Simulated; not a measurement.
## Fermi-contact shifts in NaCrSi2O6

Aim: the shifts that the unpaired electrons of Cr give to the NMR lines of 23Na, 29Si and 17O in NaCrSi2O6 at 320 K.

Method: DFT, r2SCAN, plane-wave PAW, default files (PAW set soft_2), collinear spin, scalar-relativistic.

## Step 1: Starting point

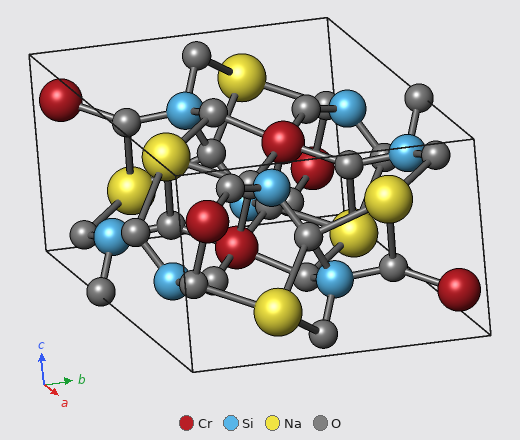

Start, viewed slightly off an axis; chromium red, silicon blue, sodium yellow, oxygen grey. This picture shows the conventional cell, with its axes. Some periodic images of atoms are drawn too.

The cell is an entry of the Crystallography Open Database; it need not be the form that is stable at ambient conditions. The atoms were relaxed beforehand at this level of theory at fixed cell, with all moments parallel.

## Step 2: The ferromagnetic state

The hyperfine field is read from the state with all Cr moments parallel, which stands for the saturated paramagnet.

Contents of input.yaml:

```yaml
crystal:
  lattice:
    - [4.775, -4.356, 0.0]
    - [4.775, 4.356, 0.0]
    - [-1.5800548018, 0.0, 5.0296531514]
  atoms:
    - { symbol: Cr, position: [0.9077614946, 0.0922385054, 0.25], spin: 3.0 }
    - { symbol: Cr, position: [0.0922385054, 0.9077614946, 0.75], spin: 3.0 }
    - { symbol: Si, position: [0.3845672708, 0.2011448184, 0.234902777] }
    - { symbol: Si, position: [0.7988551816, 0.6154327292, 0.265097223] }
    - { symbol: Si, position: [0.6154327292, 0.7988551816, 0.765097223] }
    - { symbol: Si, position: [0.2011448184, 0.3845672708, 0.734902777] }
    - { symbol: Na, position: [0.3004160869, 0.6995839131, 0.25] }
    - { symbol: Na, position: [0.6995839131, 0.3004160869, 0.75] }
    - { symbol: O, position: [0.1934334507, 0.0338360954, 0.1372101851] }
    - { symbol: O, position: [0.9661639046, 0.8065665493, 0.3627898149] }
    - { symbol: O, position: [0.8065665493, 0.9661639046, 0.8627898149] }
    - { symbol: O, position: [0.0338360954, 0.1934334507, 0.6372101851] }
    - { symbol: O, position: [0.6198151062, 0.1016948624, 0.3057856121] }
    - { symbol: O, position: [0.8983051376, 0.3801848938, 0.1942143879] }
    - { symbol: O, position: [0.3801848938, 0.8983051376, 0.6942143879] }
    - { symbol: O, position: [0.1016948624, 0.6198151062, 0.8057856121] }
    - { symbol: O, position: [0.3642384883, 0.3431349051, 0.0085604106] }
    - { symbol: O, position: [0.6568650949, 0.6357615117, 0.4914395894] }
    - { symbol: O, position: [0.6357615117, 0.6568650949, 0.9914395894] }
    - { symbol: O, position: [0.3431349051, 0.3642384883, 0.5085604106] }
magnetization:
  spin_polarized: true
kpoints:
  mp_grid: { grid: [4, 4, 4] }
scf:
  lower_state_search: "off"
  occupations: { method: fermi_dirac, width: 0.02 }
hamiltonian:
  xc: r2scan
output:
  efg:
    contact_densities: true
    quadrupole_moments_barn: { Cr: -0.15, Na: 0.104, O: -0.02558 }
  forces: false
  write_density: true
  write_potential: true
  elf: true
  volumetric_format: npy
```

The run is started by

```bash
dft run input.yaml --threads 4 --pin off --max-ram 16384MiB --backend cpu --events-out ev --progress --plain --runs-dir out
```

Numbers of over 12 decimals in the logs are rounded to 6 here.

What it wrote:

```text
[a pick of lines, long numbers rounded; other set-up, energy and force rows are left out]
Functional definition: r2SCAN
Crystal: 20 atoms, lattice volume = 209.233 Å³
Basis set: ecut = 500 eV, 5347 PW (Γ), exchange–correlation on 192×192×160 points (64 copies of the dense FFT grid, shifted against one another)
Symmetry: 4 space group operations
Magnetic group: BNS 15.85 (UNI 92), of the structure as read, at distance tolerance 5.9e-5 Å
k-points: 24 of 64
Functional: x = r2scan, c = r2scan; τ floored in thin density (d = 2e-4 eV/Å³)
SCF iter   1: F=-19137.300140 eV  HF=-19148.422297 eV  |F-HF|=1.11e1  |Δ(HF+E_count)|=         —  Δρ=6.20e-2 (↑6.20e-2 ↓5.16e-2)  dr2=2.22e1  dr2_τ=6.76e-1  dr2_m=1.22e0  M=6.000 μB ∫|m|=6.561 μB  β_m=0.30  ethr=3.10e-3  ⟨swp⟩=6.0  Hψ=17644  notcnv=0  defer=80
preconditioner: auto → Resta (q_TF=auto, 2.533 Å⁻¹)  ε∞=3.7  [insulator: Δε(μ)=1.223 eV  Ē_g=15.886 eV  σ=0.020 eV  W_gap=1.00  n_scr=58 (ndim 8)  ℏωp=25.9 eV  f_vac=0.000  D(μ)=0.00/eV (n_scr^D=0)  ε∞_Penn≈3.7]
SCF iter   2: F=-19143.264247 eV  HF=-19146.144556 eV  |F-HF|=2.88e0  |Δ(HF+E_count)|=    2.28e0  Δρ=3.96e-2 (↑3.96e-2 ↓3.26e-2)  dr2=8.75e0  dr2_τ=1.05e-1  dr2_m=5.73e-1  M=6.000 μB ∫|m|=6.479 μB  β_m=1.20  ethr=3.10e-3  ⟨swp⟩=2.0  Hψ=8648  notcnv=0  defer=760
SCF iter   3: F=-19145.073800 eV  HF=-19145.832306 eV  |F-HF|=7.59e-1  |Δ(HF+E_count)|=   3.12e-1  Δρ=2.28e-2 (↑2.26e-2 ↓2.28e-2)  dr2=4.11e0  dr2_τ=4.35e-2  dr2_m=2.67e-2  M=6.000 μB ∫|m|=6.383 μB  β_m=1.20  ethr=3.10e-3  ⟨swp⟩=2.0  Hψ=7312  notcnv=0  defer=760  κ⁻¹=1.0e0(r=1)
SCF iter   4: F=-19146.041951 eV  HF=-19146.084684 eV  |F-HF|=4.27e-2  |Δ(HF+E_count)|=   2.52e-1  Δρ=1.28e-2 (↑1.28e-2 ↓1.27e-2)  dr2=9.99e-1  dr2_τ=1.44e-2  dr2_m=2.63e-2  M=6.000 μB ∫|m|=6.274 μB  β_m=1.20  ethr=3.07e-3  ⟨swp⟩=3.0  Hψ=8538  notcnv=0  defer=758  κ⁻¹=2.8e-1(r=2)
SCF iter   5: F=-19146.183810 eV  HF=-19146.214704 eV  |F-HF|=3.09e-2  |Δ(HF+E_count)|=   1.30e-1  Δρ=6.75e-3 (↑6.75e-3 ↓6.55e-3)  dr2=2.35e-1  dr2_τ=4.02e-3  dr2_m=1.96e-4  M=6.000 μB ∫|m|=6.253 μB  β_m=1.20  ethr=7.46e-4  ⟨swp⟩=2.0  Hψ=6836  notcnv=0  defer=758  κ⁻¹=2.3e-2(r=3)
SCF iter   6: F=-19146.215722 eV  HF=-19146.216578 eV  |F-HF|=8.56e-4  |Δ(HF+E_count)|=   1.87e-3  Δρ=1.93e-3 (↑1.93e-3 ↓1.78e-3)  dr2=2.46e-2  dr2_τ=4.14e-4  dr2_m=4.00e-4  M=6.000 μB ∫|m|=6.249 μB  β_m=1.20  ethr=1.76e-4  ⟨swp⟩=2.3  Hψ=6100  notcnv=0  defer=758  κ⁻¹=3.2e-3(r=4)
SCF iter   7: F=-19146.218879 eV  HF=-19146.216529 eV  |F-HF|=2.35e-3  |Δ(HF+E_count)|=   4.88e-5  Δρ=1.17e-3 (↑1.17e-3 ↓1.17e-3)  dr2=7.25e-3  dr2_τ=1.87e-4  dr2_m=1.58e-5  M=6.000 μB ∫|m|=6.237 μB  β_m=1.20  ethr=1.84e-5  ⟨swp⟩=2.8  Hψ=7124  notcnv=0  defer=758  κ⁻¹=1.0e-3(r=5)
SCF iter   8: F=-19146.219760 eV  HF=-19146.218945 eV  |F-HF|=8.15e-4  |Δ(HF+E_count)|=   2.42e-3  Δρ=5.86e-4 (↑5.65e-4 ↓5.86e-4)  dr2=1.76e-3  dr2_τ=4.65e-5  dr2_m=1.56e-5  M=6.000 μB ∫|m|=6.238 μB  β_m=1.20  ethr=5.41e-6  ⟨swp⟩=2.9  Hψ=7213  notcnv=0  defer=758  κ⁻¹=1.6e-4(r=6)
SCF iter   9: F=-19146.219964 eV  HF=-19146.219997 eV  |F-HF|=3.32e-5  |Δ(HF+E_count)|=   1.05e-3  Δρ=1.86e-4 (↑1.83e-4 ↓1.86e-4)  dr2=2.40e-4  dr2_τ=5.84e-6  dr2_m=2.26e-6  M=6.000 μB ∫|m|=6.241 μB  β_m=1.20  ethr=1.31e-6  ⟨swp⟩=3.0  Hψ=7307  notcnv=0  defer=758  κ⁻¹=3.5e-5(r=7)
SCF iter  10: F=-19146.219998 eV  HF=-19146.220015 eV  |F-HF|=1.65e-5  |Δ(HF+E_count)|=   1.79e-5  Δρ=8.82e-5 (↑8.26e-5 ↓8.82e-5)  dr2=4.49e-5  dr2_τ=1.48e-6  dr2_m=8.31e-7  M=6.000 μB ∫|m|=6.242 μB  β_m=1.20  ethr=1.79e-7  ⟨swp⟩=3.0  Hψ=7566  notcnv=0  defer=758  κ⁻¹=8.6e-6(r=8)
SCF iter  11: F=-19146.220169 eV  HF=-19146.220163 eV  |F-HF|=6.15e-6  |Δ(HF+E_count)|=   1.48e-4  Δρ=3.84e-5 (↑3.77e-5 ↓3.84e-5)  dr2=5.24e-6  dr2_τ=2.31e-7  dr2_m=2.00e-8  M=6.000 μB ∫|m|=6.242 μB  β_m=1.20  ethr=3.35e-8  ⟨swp⟩=2.2  Hψ=6909  notcnv=0  defer=758  κ⁻¹=2.2e-6(r=8)
SCF iter  12: F=-19146.220171 eV  HF=-19146.220168 eV  |F-HF|=3.34e-6  |Δ(HF+E_count)|=   5.07e-6  Δρ=2.11e-5 (↑2.11e-5 ↓2.09e-5)  dr2=1.70e-6  dr2_τ=6.67e-8  dr2_m=7.04e-9  M=6.000 μB ∫|m|=6.242 μB  β_m=1.20  ethr=3.91e-9  ⟨swp⟩=2.0  Hψ=6544  notcnv=0  defer=758  κ⁻¹=1.5e-6(r=8)
SCF iter  13: F=-19146.220172 eV  HF=-19146.220171 eV  |F-HF|=7.46e-7  |Δ(HF+E_count)|=   3.08e-6  Δρ=1.07e-5 (↑1.06e-5 ↓1.07e-5)  dr2=6.47e-7  dr2_τ=1.72e-8  dr2_m=3.58e-9  M=6.000 μB ∫|m|=6.242 μB  β_m=1.20  ethr=1.27e-9  ⟨swp⟩=2.1  Hψ=6413  notcnv=0  defer=758  κ⁻¹=8.2e-7(r=8)
SCF iter  14: F=-19146.220172 eV  HF=-19146.220172 eV  |F-HF|=4.65e-8  |Δ(HF+E_count)|=   9.06e-7  Δρ=3.80e-6 (↑3.68e-6 ↓3.80e-6)  dr2=1.12e-7  dr2_τ=1.56e-9  dr2_m=1.25e-9  M=6.000 μB ∫|m|=6.242 μB  β_m=1.20  ethr=4.83e-10  ⟨swp⟩=2.0  Hψ=6777  notcnv=0  defer=758  κ⁻¹=3.1e-6(r=8)
SCF iter  15: F=-19146.220172 eV  HF=-19146.220172 eV  |F-HF|=7.35e-10  |Δ(HF+E_count)|=   1.72e-8  Δρ=1.72e-6 (↑1.72e-6 ↓1.58e-6)  dr2=1.96e-8  dr2_τ=3.93e-10  dr2_m=3.45e-10  M=6.000 μB ∫|m|=6.241 μB  ethr=7.46e-11  ⟨swp⟩=11.0  Hψ=17274  notcnv=0
SCF 1 converged in 15 iterations: F = -19146.220172 eV  dr2 = 1.96e-8
SCF converged after 15 iterations
Magnetization: 6.0000 μB (70.0000 up, 64.0000 down)
Absolute magnetization: 6.2506 μB (∫|ρ↑−ρ↓|, with the PAW one-centre terms)
[...]
atom   2  Cr V_zz =    +1.035242   η = 0.0346   by run symmetry: allowed   C_q = -3.7548 MHz
            electrostatic potential = -2855.693816 V   contact ρ = 76240.403935 e/Å³   contact ρ_s (e/Å³): all electrons -2.249839, valence +3.736528
  atom   3  Si V_zz =    -3.157822   η = 0.1676   by run symmetry: allowed
            electrostatic potential = -1357.608911 V   contact ρ = 12780.700077 e/Å³   contact ρ_s (e/Å³): all electrons +0.165772, valence +0.162299
  atom   4  Si V_zz =    -3.157822   η = 0.1676   by run symmetry: allowed
            electrostatic potential = -1357.608911 V   contact ρ = 12780.700077 e/Å³   contact ρ_s (e/Å³): all electrons +0.165772, valence +0.162299
  atom   5  Si V_zz =    -3.157822   η = 0.1676   by run symmetry: allowed
            electrostatic potential = -1357.608911 V   contact ρ = 12780.700077 e/Å³   contact ρ_s (e/Å³): all electrons +0.165772, valence +0.162299
  atom   6  Si V_zz =    -3.157822   η = 0.1676   by run symmetry: allowed
            electrostatic potential = -1357.608911 V   contact ρ = 12780.700077 e/Å³   contact ρ_s (e/Å³): all electrons +0.165772, valence +0.162299
  atom   7  Na V_zz =    +1.324425   η = 0.1544   by run symmetry: allowed   C_q = +3.3305 MHz
            electrostatic potential = -981.866737 V   contact ρ = 5892.702266 e/Å³   contact ρ_s (e/Å³): all electrons +0.034514, valence +0.032018
  atom   8  Na V_zz =    +1.324425   η = 0.1544   by run symmetry: allowed   C_q = +3.3305 MHz
            electrostatic potential = -981.866737 V   contact ρ = 5892.702266 e/Å³   contact ρ_s (e/Å³): all electrons +0.034514, valence +0.032018
  atom   9  O  V_zz =    -6.000579   η = 0.7414   by run symmetry: allowed   C_q = +3.7115 MHz
            electrostatic potential = -622.376158 V   contact ρ = 2149.988503 e/Å³   contact ρ_s (e/Å³): all electrons -0.025894, valence -0.012214
  atom  10  O  V_zz =    -6.000579   η = 0.7414   by run symmetry: allowed   C_q = +3.7115 MHz
            electrostatic potential = -622.376158 V   contact ρ = 2149.988503 e/Å³   contact ρ_s (e/Å³): all electrons -0.025894, valence -0.012214
  atom  11  O  V_zz =    -6.000579   η = 0.7414   by run symmetry: allowed   C_q = +3.7115 MHz
            electrostatic potential = -622.376158 V   contact ρ = 2149.988503 e/Å³   contact ρ_s (e/Å³): all electrons -0.025894, valence -0.012214
  atom  12  O  V_zz =    -6.000579   η = 0.7414   by run symmetry: allowed   C_q = +3.7115 MHz
            electrostatic potential = -622.376158 V   contact ρ = 2149.988503 e/Å³   contact ρ_s (e/Å³): all electrons -0.025894, valence -0.012214
  atom  13  O  V_zz =    +7.363431   η = 0.1254   by run symmetry: allowed   C_q = -4.5544 MHz
            electrostatic potential = -623.173027 V   contact ρ = 2150.044206 e/Å³   contact ρ_s (e/Å³): all electrons -0.002990, valence +0.050243
  atom  14  O  V_zz =    +7.363431   η = 0.1254   by run symmetry: allowed   C_q = -4.5544 MHz
            electrostatic potential = -623.173027 V   contact ρ = 2150.044206 e/Å³   contact ρ_s (e/Å³): all electrons -0.002990, valence +0.050243
  atom  15  O  V_zz =    +7.363431   η = 0.1254   by run symmetry: allowed   C_q = -4.5544 MHz
            electrostatic potential = -623.173027 V   contact ρ = 2150.044206 e/Å³   contact ρ_s (e/Å³): all electrons -0.002990, valence +0.050243
  atom  16  O  V_zz =    +7.363431   η = 0.1254   by run symmetry: allowed   C_q = -4.5544 MHz
            electrostatic potential = -623.173027 V   contact ρ = 2150.044206 e/Å³   contact ρ_s (e/Å³): all electrons -0.002990, valence +0.050243
  atom  17  O  V_zz =    +8.685387   η = 0.1733   by run symmetry: allowed   C_q = -5.3721 MHz
            electrostatic potential = -622.241178 V   contact ρ = 2148.818351 e/Å³   contact ρ_s (e/Å³): all electrons +0.044762, valence +0.045697
  atom  18  O  V_zz =    +8.685387   η = 0.1733   by run symmetry: allowed   C_q = -5.3721 MHz
            electrostatic potential = -622.241178 V   contact ρ = 2148.818351 e/Å³   contact ρ_s (e/Å³): all electrons +0.044762, valence +0.045697
  atom  19  O  V_zz =    +8.685387   η = 0.1733   by run symmetry: allowed   C_q = -5.3721 MHz
            electrostatic potential = -622.241178 V   contact ρ = 2148.818351 e/Å³   contact ρ_s (e/Å³): all electrons +0.044762, valence +0.045697
  atom  20  O  V_zz =    +8.685387   η = 0.1733   by run symmetry: allowed   C_q = -5.3721 MHz
            electrostatic potential = -622.241178 V   contact ρ = 2148.818351 e/Å³   contact ρ_s (e/Å³): all electrons +0.044762, valence +0.045697
--- Band table (eV; the first three rows and the last of 48) ---
  k-point 0 ↑: bands = ["-68.0888", "-68.0830", "-44.8185", "-44.8184", "-38.3377", "-38.2867", "-38.2732", "-38.2696", "-38.2685", "-38.2525", "-15.3209", "-15.3171", "-15.3000", "-15.2909", "-15.2874", "-15.2726", "-14.7028", "-14.2964", "-13.1118", "-13.0417", "-12.8645", "-12.8034", "-12.7521", "-12.3757", "-11.9707", "-11.8715", "-11.7874", "-11.7270", "-2.6966", "-2.6376", "-0.7820", "0.1673", "0.3894", "0.5272 [...]
  k-point 1 ↑: bands = ["-68.0879", "-68.0839", "-44.8185", "-44.8184", "-38.3320", "-38.2970", "-38.2776", "-38.2712", "-38.2585", "-38.2520", "-15.3214", "-15.3104", "-15.3005", "-15.2978", "-15.2903", "-15.2744", "-14.5184", "-14.1840", "-13.4859", "-13.3927", "-12.8045", "-12.6584", "-12.5851", "-12.3936", "-11.9015", "-11.8869", "-11.7867", "-11.7710", "-2.3449", "-2.2306", "-0.8142", "-0.3466", "0.0724", "0.419 [...]
  k-point 2 ↑: bands = ["-68.0859", "-68.0859", "-44.8184", "-44.8184", "-38.3167", "-38.3167", "-38.2748", "-38.2748", "-38.2527", "-38.2527", "-15.3127", "-15.3127", "-15.3031", "-15.3031", "-15.2826", "-15.2826", "-14.0561", "-14.0561", "-13.8572", "-13.8572", "-12.6812", "-12.6812", "-12.4558", "-12.4558", "-11.8610", "-11.8610", "-11.8065", "-11.8065", "-1.5110", "-1.5110", "-1.2839", "-1.2839", "0.2573", "0.257 [...]
  k-point 23 ↓: bands = ["-64.4631", "-64.4631", "-44.8183", "-44.8183", "-34.6452", "-34.6452", "-34.6027", "-34.6027", "-34.5699", "-34.5699", "-15.3236", "-15.3236", "-15.3126", "-15.3126", "-15.2774", "-15.2774", "-13.9378", "-13.9378", "-13.8562", "-13.8562", "-12.6552", "-12.6552", "-12.4598", "-12.4598", "-11.9194", "-11.9194", "-11.7135", "-11.7135", "-1.3855", "-1.3855", "-1.1600", "-1.1600", "0.6046", "0.60 [...]
[key lines of the parts left out:]
Free energy (F): -19146.220172 eV
Fermi energy:    8.659427 eV
```

Elapsed: 48 s, on 4 threads of Intel Xeon Platinum 8175M at 2.50GHz (Skylake/Cascade Lake), shared host; peak memory 1.8 GiB.

The cell holds 6.00 μB on 2 Cr, so S = 1.50. The contact field is B = (2μ₀/3) μB ρ_s, 7.769 T for 1 e/Å³, and A_iso = γB/(2πS) sums over all ions. The valence part leaves out the polarisation of the shells that the files keep in the core (H has none; for Li and Na most or all inner electrons count as valence):

```tsv
site	atom	atoms in cell	links to Cr	field (T)	valence part (T)	A_iso (MHz)
Na	7	2	3 Cr through links of 94 to 101° (6)	0.268	0.249	2.01
Si	3	4	3 Cr through links of 121 to 124° (2) and 145° (1)	1.29	1.26	-7.27
O(1)	9	4	bonded to 2 Cr at 2.01 to 2.04 Å	-0.201	-0.0949	0.774
O(2)	13	4	bonded to 1 Cr at 1.94 Å	-0.0232	0.390	0.0894
O(3)	17	4	no Cr within 3.2 Å	0.348	0.355	-1.34
```

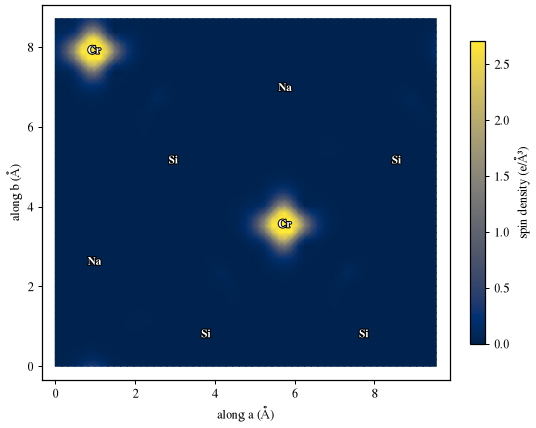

Spin density in the ab plane of the conventional cell at fractional z = 0.235, with atoms of Cr and Si and Na within 0.2 Å of it. The map starts off the cell's origin, so that atoms lie inside it.

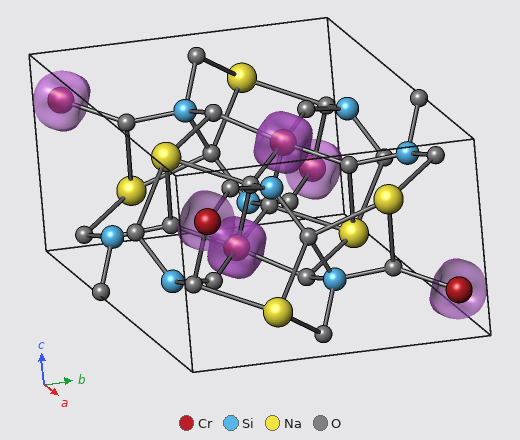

Surface of spin density = 0.38 e/Å³, which holds about 70 % of the integral of its size.

[end of part 1 of 2]

[Logs are printed without paths, hosts, clocks, repeated set-up lines and the standing remarks that a program may print on its own settings, such as how far it seeks lower states.]

[Hosts, paths, dates, database ids (printed as entryN), source tags and the programs' standing remarks are cut or masked in the printed files.]
